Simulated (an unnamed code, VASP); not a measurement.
# CdS in two plane-wave programs, part 2 of 2

Wanted: the spread between two codes on one cell, functional and k mesh.

VASP 6.6.1 and the unnamed code.

So far. Step 2 (VASP: band structure, PBE): The run ends at a pressure of -0.52 GPa.

## Step 6: VASP: band structure, r2SCAN

Level of this step: r2SCAN; plane waves and PAW (Cd, S) (VASP).

Levels along a path test the potential and the projectors away from the mesh points.

Contents of INCAR:

```
SYSTEM = CdS
PREC = Accurate
ENCUT = 350
EDIFF = 1E-06
NELM = 100
ISMEAR = 0
SIGMA = 0.03
LREAL = .FALSE.
ALGO = Normal
METAGGA = R2SCAN
LASPH = .TRUE.
NBANDS = 21
LORBIT = 11
LWAVE = .FALSE.
LCHARG = .FALSE.
KPAR = 4
```

Contents of POSCAR:

```
CdS
1.0
    0.0000000000      2.7532440000      2.7532440000
    2.7532440000      0.0000000000      2.7532440000
    2.7532440000      2.7532440000      0.0000000000
Cd S
1 1
Direct
    0.0000000000      0.0000000000      0.0000000000
    0.5000000000      0.5000000000      0.5000000000
```

Contents of KPOINTS:

```
Automatic mesh
0
Gamma
6 6 6
0 0 0
```

Contents of KPOINTS_OPT:

```
Line mode
10
Line-mode
Reciprocal
  0.00000000   0.00000000   0.00000000 GAMMA
  0.50000000   0.00000000   0.50000000 X

  0.50000000   0.00000000   0.50000000 X
  0.50000000   0.25000000   0.75000000 W

  0.50000000   0.25000000   0.75000000 W
  0.37500000   0.37500000   0.75000000 K

  0.37500000   0.37500000   0.75000000 K
  0.00000000   0.00000000   0.00000000 GAMMA

  0.00000000   0.00000000   0.00000000 GAMMA
  0.50000000   0.50000000   0.50000000 L

  0.50000000   0.50000000   0.50000000 L
  0.62500000   0.25000000   0.62500000 U

  0.62500000   0.25000000   0.62500000 U
  0.50000000   0.25000000   0.75000000 W

  0.50000000   0.25000000   0.75000000 W
  0.50000000   0.50000000   0.50000000 L

  0.50000000   0.50000000   0.50000000 L
  0.37500000   0.37500000   0.75000000 K

  0.62500000   0.25000000   0.62500000 U
  0.50000000   0.00000000   0.50000000 X
```

PAW data sets: Cd and S (PBE family, release 64).

On the command line:

```sh
$ mpirun -np 4 vasp_std
```

Numbers of over 12 decimals in the logs are rounded to 6 here.

Log:

```text
[banner, memory and clock lines left out]
running    4 mpi-ranks, on    1 nodes
[...]
|                                                                             |
|               ----> ADVICE to this user running VASP <----                  |
|                                                                             |
|     You enforced a specific xc type in the INCAR file but a different       |
|     [... a line on the potential file left out ...]
|     I HOPE YOU KNOW WHAT YOU ARE DOING!                                     |
|                                                                             |

 LDA part: xc-table for (None), standard interpolation
 POSCAR, INCAR and KPOINTS ok, starting setup
[...]
entering main loop
       N       E                     dE             d eps       ncg     rms          rms(c)
DAV:   1     0.634969101835E+02    0.63497E+02   -0.72467E+03   712   0.598E+02
DAV:   2    -0.311818545869E+02   -0.94679E+02   -0.87872E+02   785   0.187E+02
[...]
DAV:  12    -0.295104380717E+02   -0.10566E-04   -0.32049E-05   772   0.461E-02    0.295E-02
DAV:  13    -0.295104354797E+02    0.25920E-05   -0.38995E-06   767   0.213E-02    0.289E-03
DAV:  14    -0.295104351265E+02    0.35320E-06   -0.24905E-07   436   0.439E-03
   1 F= -.29510435E+02 E0= -.29510435E+02  d E =-.418197E-30
 Start KPOINTS_OPT (optional k-point list driver)
k-point batch [1-16\100]
       N       E                     dE             ncg
DAV:   1     0.513614802205E+03   -0.52852E+04      704
DAV:   2    -0.106384663612E+04   -0.15775E+04      752
DAV:   3    -0.112012897127E+04   -0.56282E+02      795
DAV:   4    -0.112031686363E+04   -0.18789E+00      802
DAV:   5    -0.112031798006E+04   -0.11164E-02      775
DAV:   6    -0.112031798967E+04   -0.96079E-05      826
DAV:   7    -0.112031798975E+04   -0.86198E-07      615
[...]
k-point batch [97-100\100]
       N       E                     dE             ncg
DAV:   1     0.658518204208E+04   -0.21741E+04      192
DAV:   2     0.623373009014E+04   -0.35145E+03      199
DAV:   3     0.622205320650E+04   -0.11677E+02      208
DAV:   4     0.622201312093E+04   -0.40086E-01      203
DAV:   5     0.622201285664E+04   -0.26429E-03      193
DAV:   6     0.622201285410E+04   -0.25403E-05      227
DAV:   7     0.622201285408E+04   -0.24183E-07      161
```

Parts of OUTCAR (step 6):

```text
  Total       -0.6083109     -0.6083109     -0.6083109     -0.0000000      0.0000000     -0.0000000
  in kB      -23.3492022    -23.3492022    -23.3492022     -0.0000000      0.0000000     -0.0000000
  external PRESSURE =     -23.3492022 kB  Pullay stress =       0.0000000 kB

 POSITION                                       TOTAL-FORCE (eV/Angst)
 -----------------------------------------------------------------------------------
      0.00000      0.00000      0.00000         0.000000      0.000000      0.000000
      2.75324      2.75324      2.75324         0.000000      0.000000      0.000000
 -----------------------------------------------------------------------------------
    total drift:                                0.000000     -0.000000     -0.000000

  FREE ENERGIE OF THE ION-ELECTRON SYSTEM (eV)
  ---------------------------------------------------
  free  energy   TOTEN  =       -29.5104351265 eV

  energy  without entropy=      -29.5104351265  energy(sigma->0) =      -29.51043513

[... 2 parts as in an earlier step ...]

[... 1 further part left out ...]
[key lines of the parts left out:]
E-fermi :   2.7069
```

The run ends at a pressure of -2.33 GPa.

## Step 7: unnamed code: band structure, r2SCAN

The same cell, functional, mesh and smearing now go to the unnamed code, which takes its cutoff from its data sets.

Contents of input.yaml:

```yaml
crystal:
  lattice:
    - [0.0, 2.753244, 2.753244]
    - [2.753244, 0.0, 2.753244]
    - [2.753244, 2.753244, 0.0]
  atoms:
    - { symbol: Cd, position: [0.0, 0.0, 0.0] }
    - { symbol: S, position: [0.5, 0.5, 0.5] }
hamiltonian:
  xc: r2scan
  pseudopotentials: { kind: paw }
kpoints:
  mp_grid: { grid: [6, 6, 6] }
  band_path:
    path:
      - [0.0, 0.0, 0.0]
      - [0.16667, 0.0, 0.16667]
      - [0.33333, 0.0, 0.33333]
      - [0.5, 0.0, 0.5]
      - [0.5, 0.08333, 0.58333]
      - [0.5, 0.19444, 0.69444]
      - [0.5, 0.25, 0.75]
      - [0.45833, 0.29167, 0.75]
      - [0.40278, 0.34722, 0.75]
      - [0.375, 0.375, 0.75]
      - [0.20833, 0.20833, 0.41667]
      - [0.08333, 0.08333, 0.16667]
      - [0.0, 0.0, 0.0]
      - [0.22222, 0.22222, 0.22222]
      - [0.38889, 0.38889, 0.38889]
      - [0.51389, 0.47222, 0.51389]
      - [0.55556, 0.38889, 0.55556]
      - [0.61111, 0.27778, 0.61111]
      - [0.61111, 0.25, 0.63889]
      - [0.56944, 0.25, 0.68056]
      - [0.51389, 0.25, 0.73611]
      - [0.5, 0.27778, 0.72222]
      - [0.5, 0.38889, 0.61111]
      - [0.5, 0.47222, 0.52778]
      - [0.48611, 0.48611, 0.52778]
      - [0.43056, 0.43056, 0.63889]
      - [0.38889, 0.38889, 0.72222]
      - [0.59722, 0.19444, 0.59722]
      - [0.55556, 0.11111, 0.55556]
      - [0.5, 0.0, 0.5]
    npoints: 1
scf:
  occupations: { method: gaussian, width: 0.03 }
  n_extra_bands: 7
output:
  forces: true
  stress: true
  eigenvalues: true
  write_density: true
  write_potential: true
  elf: true
  volumetric_format: npy
```

On the command line:

```sh
$ dft run input.yaml --threads 2 --pin off --max-ram 4608MiB --backend cpu --events-out ev --progress --plain --runs-dir out
```

Log:

```text
[...]
Crystal: 2 atoms, lattice volume = 41.741 Å³
Basis set: ecut = 500 eV, 1067 PW (Γ), exchange–correlation on 120×120×120 points (64 copies of the dense FFT grid, shifted against one another)
Bands: 20, of which v1, the nominal top of the filled ones, is band 13 counted from 1 (12 counted from 0)
Symmetry: 48 space group operations
[...]
k-points: 16 of 216
[...]
k-point 0: bands = [... 9 lower, 1.2811, 8.4116, 8.4116, 8.4116, 10.5891, 18.7966, 18.7966, 18.7966, ... 3 higher]
  k-point 1: bands = [... 9 lower, 1.3222, 6.8270, 8.5751, 8.5751, 12.1576, 17.1490, 18.1232, 18.1232, ... 3 higher]
  k-point 2: bands = [... 9 lower, 1.4158, 5.0540, 8.9295, 8.9295, 13.2817, 16.2890, 16.3137, 16.3137, ... 3 higher]
  k-point 15: bands = [... 9 lower, 2.0602, 5.4885, 6.5050, 6.5331, 11.9353, 16.3760, 17.7138, 18.3278, ... 3 higher]
[key lines of the parts left out:]
SCF converged after 6 iterations
Free energy (F): -9175.441780 eV
Fermi energy:    9.502762 eV
P = ⅓ Tr σ = -2.2106 GPa (-22.106 kbar)
```

Elapsed: 3.8 s, on 2 threads of Arm Neoverse N1, shared host; peak memory 0.38 GiB; 6.6 s of CPU time.

## Step 8: Side by side

What differs besides the data sets and the points named for the pairs above, as far as they apply: VASP keeps PBE cores, the unnamed code makes them for the functional; the cutoff is 500 eV in the unnamed code and 350 eV in VASP. Total energies have different zeros and are not compared.

Compared:

```tsv
quantity	unnamed code	VASP	difference
pressure (GPa)	-2.21	-2.33	+0.12
gap over the path points (eV)	0.743	0.714	+0.030
```

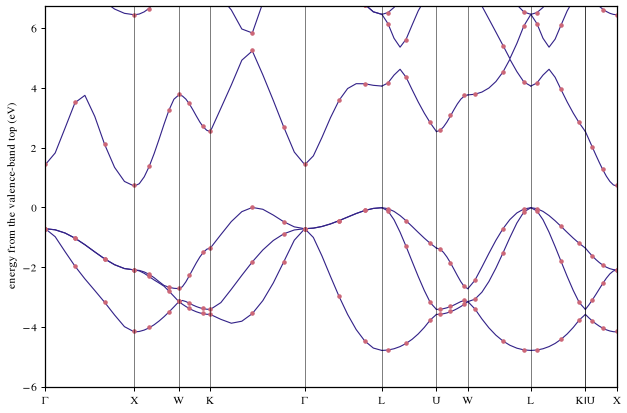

Bands from VASP (lines) and levels from the unnamed code (dots). Dots without a line are higher empty bands that the VASP plot leaves out.

Levels at points of the path, from each program's valence-band top (eV; 4 filled, then empty):

```tsv
k (reciprocal lattice)	unnamed code	VASP
0.000 0.000 0.000	-7.85 -0.72 -0.72 -0.72 1.46 9.66 9.66	-7.80 -0.71 -0.71 -0.71 1.43 9.72 9.72
0.167 0.000 0.167	-7.81 -1.96 -1.03 -1.03 3.52 7.57 8.14	-7.75 -1.97 -1.03 -1.03 3.51 7.57 8.19
0.333 0.000 0.333	-7.69 -3.17 -1.72 -1.72 2.13 6.86 8.62	-7.63 -3.18 -1.72 -1.72 2.11 6.88 8.62
0.500 0.000 0.500	-6.92 -4.15 -2.09 -2.09 0.74 6.43 10.53	-6.88 -4.17 -2.09 -2.09 0.71 6.45 10.56
0.500 0.083 0.583	-6.98 -4.01 -2.31 -2.24 1.40 6.64 10.13	-6.93 -4.03 -2.32 -2.24 1.37 6.67 10.18
0.500 0.194 0.694	-7.09 -3.49 -2.79 -2.66 3.27 7.51 7.97	-7.04 -3.50 -2.80 -2.67 3.26 7.56 7.97
0.500 0.250 0.750	-7.11 -3.14 -3.14 -2.71 3.78 7.35 8.14	-7.06 -3.15 -3.15 -2.72 3.77 7.34 8.20
0.458 0.292 0.750	-7.14 -3.37 -3.20 -2.27 3.48 7.30 8.11	-7.09 -3.38 -3.21 -2.28 3.47 7.32 8.13
0.403 0.347 0.750	-7.20 -3.55 -3.38 -1.50 2.71 7.09 9.13	-7.15 -3.56 -3.39 -1.50 2.69 7.12 9.14
0.375 0.375 0.750	-7.21 -3.57 -3.40 -1.36 2.56 7.06 9.22	-7.16 -3.58 -3.41 -1.36 2.54 7.09 9.27
```

Among the levels compared (up to four filled and three empty ones at each point), filled levels agree within 57 meV and empty ones within 55 meV. The unnamed code's pressure holds a Pulay correction of 0.06 GPa; VASP's holds none.

## Step 9: Further runs

An all-electron run, which needs no data sets, serves as referee.

```tsv
run	difference in gap over the path points (eV)
as above	0.030
The unnamed code's all-electron LAPW method	0.036
```

The further unnamed-code run took 10 s on 2 threads of Arm Neoverse N1, shared host.

## Step 10: unnamed code: band structure, r2SCAN, spin-orbit coupling

Levels along a path test the potential and the projectors away from the mesh points.

input.yaml: that of step 7 with these lines changed.

```diff
@@ -10,3 +10,6 @@
   xc: r2scan
-  pseudopotentials: { kind: paw }
+  pseudopotentials: { kind: paw_fr }
+magnetization:
+  noncollinear: true
+  spin_orbit: true
 kpoints:
@@ -30,2 +33,3 @@
       - [0.38889, 0.38889, 0.38889]
+      - [0.5, 0.5, 0.5]
       - [0.51389, 0.47222, 0.51389]
@@ -48,3 +52,3 @@
   occupations: { method: gaussian, width: 0.03 }
-  n_extra_bands: 7
+  n_extra_bands: 14
 output:
```

Log:

```text
[...]
non-collinear run that drives no moment, with spin-orbit: no starting moment large enough to seed its density (crystal.atoms[].spin), no starting occupations that ask for one, no magnetisation constraint and no magnetic field, so the semilocal B_xc is pinned to zero
Crystal: 2 atoms, lattice volume = 41.741 Å³
[...]
k-point 1: bands = [... 22 lower, 8.5419, 8.5419, 8.6091, 8.6091, 12.1581, 12.1581, 17.1334, 17.1334, ... 10 higher]
  k-point 2: bands = [... 22 lower, 8.9138, 8.9138, 8.9492, 8.9492, 13.2747, 13.2747, 16.1430, 16.1430, ... 10 higher]
  k-point 15: bands = [... 22 lower, 6.4953, 6.4953, 6.5443, 6.5443, 11.9362, 11.9362, 16.3758, 16.3758, ... 10 higher]
[key lines of the parts left out:]
SCF converged after 7 iterations
Magnetization: |M| = 0.0000 μB,  M = (+0.0000, +0.0000, +0.0000) μB
Free energy (F): -9167.067358 eV
Fermi energy:    9.509579 eV
P = ⅓ Tr σ = -2.2546 GPa (-22.546 kbar)
```

The job ended after 21 s (2 threads; peak memory 0.52 GiB; 41 s of CPU time).

## Step 11: VASP: band structure, r2SCAN, spin-orbit coupling

The same cell, functional, mesh and smearing now go to VASP, with its own data sets and cutoff.

INCAR: that of step 6 with these lines changed.

```diff
@@ -11,3 +11,7 @@
 LASPH = .TRUE.
-NBANDS = 21
+LNONCOLLINEAR = .TRUE.
+MAGMOM = 0 0 0 0 0 0
+NBANDS = 30
+GGA_COMPAT = .FALSE.
+LSORBIT = .TRUE.
 LORBIT = 11
```

POSCAR is that of step 6.

KPOINTS is that of step 6.

KPOINTS_OPT is that of step 6.

On the command line:

```sh
$ mpirun -np 4 vasp_ncl
```

Log:

```text
[banner, memory and clock lines left out]
running    4 mpi-ranks, on    1 nodes
[...]
[... a notice as in an earlier step ...]

 LDA part: xc-table for (None), standard interpolation
 POSCAR, INCAR and KPOINTS ok, starting setup
[...]
entering main loop
       N       E                     dE             d eps       ncg     rms          rms(c)
DAV:   1     0.719164701161E+02    0.71916E+02   -0.73211E+03  1008   0.846E+02
DAV:   2    -0.299119684102E+02   -0.10183E+03   -0.97131E+02  1076   0.256E+02
DAV:   3    -0.345982699614E+02   -0.46863E+01   -0.46631E+01  1142   0.572E+01
DAV:   4    -0.346276107329E+02   -0.29341E-01   -0.29334E-01  1100   0.440E+00
[...]
DAV:  12    -0.295358698958E+02    0.21954E-04   -0.12892E-04  1076   0.152E-01    0.187E-02
DAV:  13    -0.295358711883E+02   -0.12925E-05   -0.10730E-05  1080   0.262E-02    0.633E-03
DAV:  14    -0.295358710336E+02    0.15471E-06   -0.70838E-07   644   0.862E-03
   1 F= -.29535871E+02 E0= -.29535871E+02  d E =-.779851E-11  mag=    -0.0000     0.0000     0.0000
 Start KPOINTS_OPT (optional k-point list driver)
k-point batch [1-16\100]
       N       E                     dE             ncg
DAV:   1     0.617688268643E+03   -0.49806E+04      992
DAV:   2    -0.104951366163E+04   -0.16672E+04     1114
DAV:   3    -0.112067676248E+04   -0.71163E+02     1176
DAV:   4    -0.112107618762E+04   -0.39943E+00     1124
DAV:   5    -0.112108028214E+04   -0.40945E-02     1186
DAV:   6    -0.112108034503E+04   -0.62894E-04     1124
DAV:   7    -0.112108034627E+04   -0.12372E-05     1060
DAV:   8    -0.112108034632E+04   -0.47849E-07      814
[...]
k-point batch [97-100\100]
       N       E                     dE             ncg
DAV:   1     0.645270586006E+04   -0.20641E+04      240
DAV:   2     0.604977417767E+04   -0.40293E+03      276
DAV:   3     0.603327900761E+04   -0.16495E+02      320
DAV:   4     0.603320166226E+04   -0.77345E-01      264
DAV:   5     0.603320082974E+04   -0.83252E-03      320
DAV:   6     0.603320081772E+04   -0.12023E-04      258
DAV:   7     0.603320081752E+04   -0.20143E-06      288
```

OUTCAR, selected parts (step 11):

```text
  Total       -0.6241603     -0.6241603     -0.6241603      0.0000000      0.0000000      0.0000000
  in kB      -23.9575621    -23.9575621    -23.9575621      0.0000000      0.0000000      0.0000000
  external PRESSURE =     -23.9575621 kB  Pullay stress =       0.0000000 kB

 POSITION                                       TOTAL-FORCE (eV/Angst)
 -----------------------------------------------------------------------------------
      0.00000      0.00000      0.00000        -0.000000      0.000000     -0.000000
      2.75324      2.75324      2.75324         0.000000     -0.000000      0.000000
 -----------------------------------------------------------------------------------
    total drift:                                0.000000     -0.000000     -0.000000

  FREE ENERGIE OF THE ION-ELECTRON SYSTEM (eV)
  ---------------------------------------------------
  free  energy   TOTEN  =       -29.5358710336 eV

  energy  without entropy=      -29.5358710336  energy(sigma->0) =      -29.53587103

 magnetization (x)
# of ion       s       p       d       tot
------------------------------------------
    1       -0.000   0.000   0.000   0.000
    2       -0.000   0.000   0.000  -0.000
--------------------------------------------------
tot         -0.000   0.000   0.000   0.000

 magnetization (y)
# of ion       s       p       d       tot
------------------------------------------
    1       -0.000   0.000   0.000   0.000
    2        0.000   0.000   0.000   0.000
--------------------------------------------------
tot          0.000   0.000   0.000   0.000

 magnetization (z)
# of ion       s       p       d       tot
------------------------------------------
    1       -0.000   0.000   0.000   0.000
    2       -0.000  -0.000   0.000  -0.000
--------------------------------------------------
tot         -0.000  -0.000   0.000   0.000

[... 1 part as in an earlier step ...]

[... 2 further parts left out ...]
[key lines of the parts left out:]
E-fermi :   2.6050
```

The run ends at a pressure of -2.40 GPa.

## Step 12: Comparison

What differs besides the data sets and the points named for the pairs above, as far as they apply: spin-orbit coupling enters by fully relativistic files in the unnamed code and inside the spheres in VASP; the data sets hold 26 valence electrons in the unnamed code (fully relativistic PAW (standard-fr) files) and 18 in VASP. Total energies have different zeros and are not compared.

The two programs side by side:

```tsv
quantity	unnamed code	VASP	difference
pressure (GPa)	-2.25	-2.40	+0.14
gap over the path points (eV)	0.738	0.712	+0.026
```

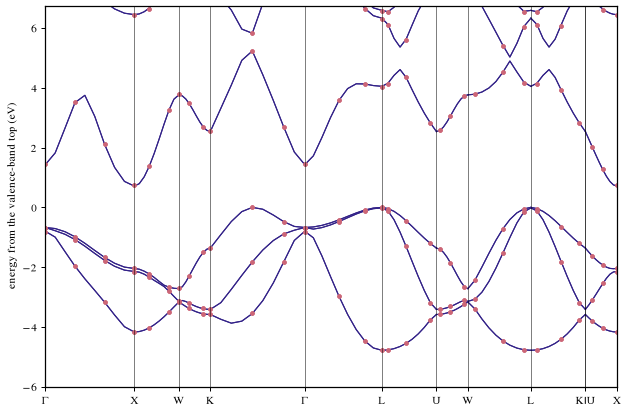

Bands from VASP (lines) and levels from the unnamed code (dots). Dots without a line are higher empty bands that the VASP plot leaves out.

Levels at points of the path, from each program's valence-band top (eV; 8 filled, then empty):

```tsv
k (reciprocal lattice)	unnamed code	VASP
0.000 0.000 0.000	-7.58 -7.58 -0.81 -0.81 -0.69 -0.69 -0.69 -0.69 1.45 1.45 9.64 9.64 9.64 9.64	-7.53 -7.53 -0.80 -0.80 -0.67 -0.67 -0.67 -0.67 1.43 1.43 9.70 9.70 9.70 9.70
0.167 0.000 0.167	-7.54 -7.54 -1.97 -1.97 -1.09 -1.09 -0.99 -0.99 3.52 3.52 7.54 7.54 8.14 8.14	-7.49 -7.49 -1.97 -1.97 -1.08 -1.08 -0.98 -0.98 3.50 3.50 7.54 7.54 8.19 8.19
0.333 0.000 0.333	-7.43 -7.43 -3.17 -3.17 -1.78 -1.78 -1.68 -1.68 2.12 2.12 6.86 6.86 8.60 8.60	-7.38 -7.38 -3.17 -3.17 -1.78 -1.78 -1.67 -1.67 2.10 2.10 6.88 6.88 8.60 8.60
0.500 0.000 0.500	-6.81 -6.81 -4.16 -4.16 -2.15 -2.15 -2.04 -2.04 0.74 0.74 6.43 6.43 10.51 10.51	-6.76 -6.76 -4.17 -4.17 -2.15 -2.15 -2.04 -2.04 0.71 0.71 6.45 6.45 10.55 10.55
0.500 0.083 0.583	-6.86 -6.86 -4.02 -4.02 -2.33 -2.33 -2.23 -2.23 1.39 1.39 6.64 6.64 10.11 10.11	-6.81 -6.81 -4.03 -4.03 -2.33 -2.33 -2.23 -2.23 1.37 1.37 6.67 6.67 10.16 10.16
0.500 0.194 0.694	-6.96 -6.96 -3.49 -3.49 -2.80 -2.80 -2.66 -2.66 3.27 3.27 7.50 7.50 7.95 7.95	-6.91 -6.91 -3.50 -3.50 -2.81 -2.81 -2.67 -2.67 3.25 3.25 7.55 7.55 7.96 7.96
0.500 0.250 0.750	-6.98 -6.98 -3.16 -3.16 -3.14 -3.14 -2.71 -2.71 3.78 3.78 7.32 7.32 8.14 8.14	-6.93 -6.93 -3.17 -3.17 -3.15 -3.15 -2.72 -2.72 3.76 3.76 7.33 7.33 8.20 8.20
0.458 0.292 0.750	-7.00 -7.00 -3.38 -3.38 -3.20 -3.20 -2.28 -2.28 3.48 3.48 7.29 7.29 8.10 8.10	-6.95 -6.95 -3.39 -3.39 -3.21 -3.21 -2.29 -2.29 3.46 3.46 7.31 7.31 8.13 8.13
0.403 0.347 0.750	-7.06 -7.06 -3.55 -3.55 -3.38 -3.38 -1.50 -1.50 2.71 2.71 7.08 7.08 9.06 9.06	-7.01 -7.01 -3.56 -3.56 -3.39 -3.39 -1.50 -1.50 2.69 2.69 7.12 7.12 9.09 9.09
0.375 0.375 0.750	-7.07 -7.07 -3.58 -3.58 -3.41 -3.41 -1.36 -1.36 2.56 2.56 7.05 7.05 9.19 9.19	-7.02 -7.02 -3.58 -3.58 -3.41 -3.41 -1.36 -1.36 2.54 2.54 7.09 7.09 9.24 9.24
```

Among the levels compared (up to four filled and three empty ones at each point), filled levels agree within 57 meV and empty ones within 59 meV. The unnamed code's pressure holds a Pulay correction of 0.06 GPa; VASP's holds none.

## Step 13: Results

| Property | Result |
| --- | --- |
| difference in gap over the path points (band structure, PBE) | 0.017 eV |
| difference in gap over the path points (band structure, r2SCAN) | 0.030 eV |
| difference in gap over the path points (band structure, r2SCAN, spin-orbit coupling) | 0.026 eV |

What this shows: The difference in gap over the path points is 0.030 eV (band structure, r2SCAN), within the 0.08 eV picked in this series as the mark of a large difference. For band structure, PBE: no further run halves the difference in gap over the path points; only the unnamed code's side was varied. The all-electron run, which needs no data set, lies 0.018 eV from VASP and 0.0010 eV from the unnamed code's PAW result, so it sides with the unnamed code. For band structure, r2SCAN: no further run halves the difference in gap over the path points; only the unnamed code's side was varied. The all-electron run, which needs no data set, lies 0.036 eV from VASP and 0.0067 eV from the unnamed code's PAW result, so it sides with the unnamed code. 3 further runs on this material are not shown. Differences of this kind measure data sets and numerical settings, not the functional's error against experiment.

[Lines on the potential files, build, host, timing and source positions are cut from VASP's logs without a mark.]

[Logs are printed without paths, hosts, clocks, repeated set-up lines and the standing remarks that a program may print on its own settings, such as how far it seeks lower states.]

[Hosts, paths, dates, database ids (printed as entryN), source tags and the programs' standing remarks are cut or masked in the printed files.]
